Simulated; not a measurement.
# Which axis? Three views of GaAs

GaAs (space group P6₃mc, No. 186); a = 3.993 Å and c = 6.586 Å. This is the relaxed structure, by r²SCAN.

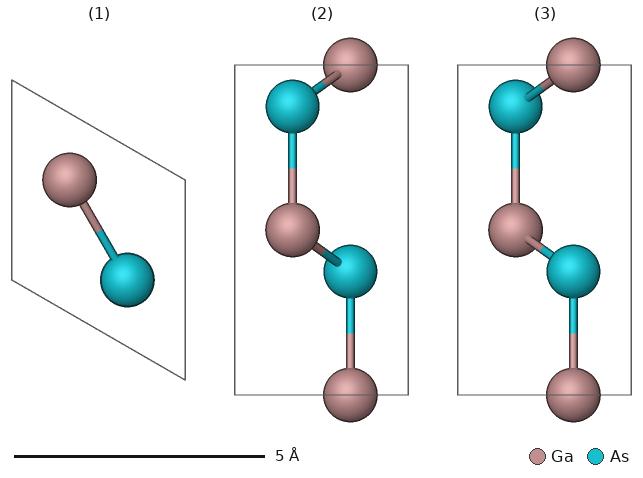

**Which panel looks down c?** Panel (1). Down c the outline of a hexagonal cell is a rhombus with angles of 60° and 120°, 3.99 Å on a side. The other two show rectangles of 3.46 by 6.59 Å, since a and b make an angle of 120° and so one of them is seen foreshortened.

Atoms that lie behind one another merge in such a view: the 5 balls drawn show at 5 places down a, 5 places down b and 2 places down c.

Run time: 23 s on 8 threads of Arm Neoverse V2, shared host (cell relaxation, r2SCAN, GaAs, 4 atoms, k-mesh 9×9×6, cutoff 500 eV).
